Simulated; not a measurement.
# Migration path: V_Br in LaBr₃

A Br vacancy in LaBr₃ (P6₃/m), in a supercell of 72 atoms with charge +1. A path for a Br atom between two relaxed sites was found by the nudged elastic band method with five images, the highest of which climbs to the saddle (PBEsol). Points are images; the line only guides the eye.

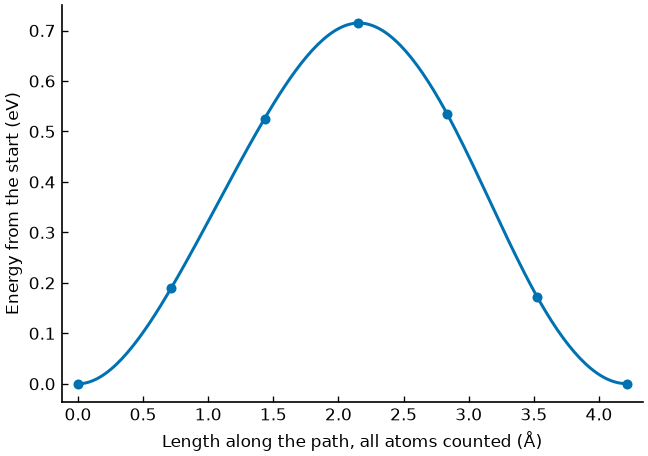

The barrier is 0.71 eV, the same both ways to within 0.01 eV. At the highest image the moving Br atom is 2.89 Å from its nearest neighbour, a La atom, against 3.06 Å at the start. With an assumed attempt frequency of 10¹³ per second, that means about 9.8 hops per second at 300 K. Charged cells stand in a uniform background. Whether LaBr₃ takes this structure at room conditions isn't tested here.

Unless a measurement is named, the values are calculated.

The run (nudged elastic band, PBEsol, La18Br53, 71 atoms, charge +1, k-mesh 1×1×1, cutoff 420 eV) took 23 min on 4 threads of Arm Neoverse V2, shared host.
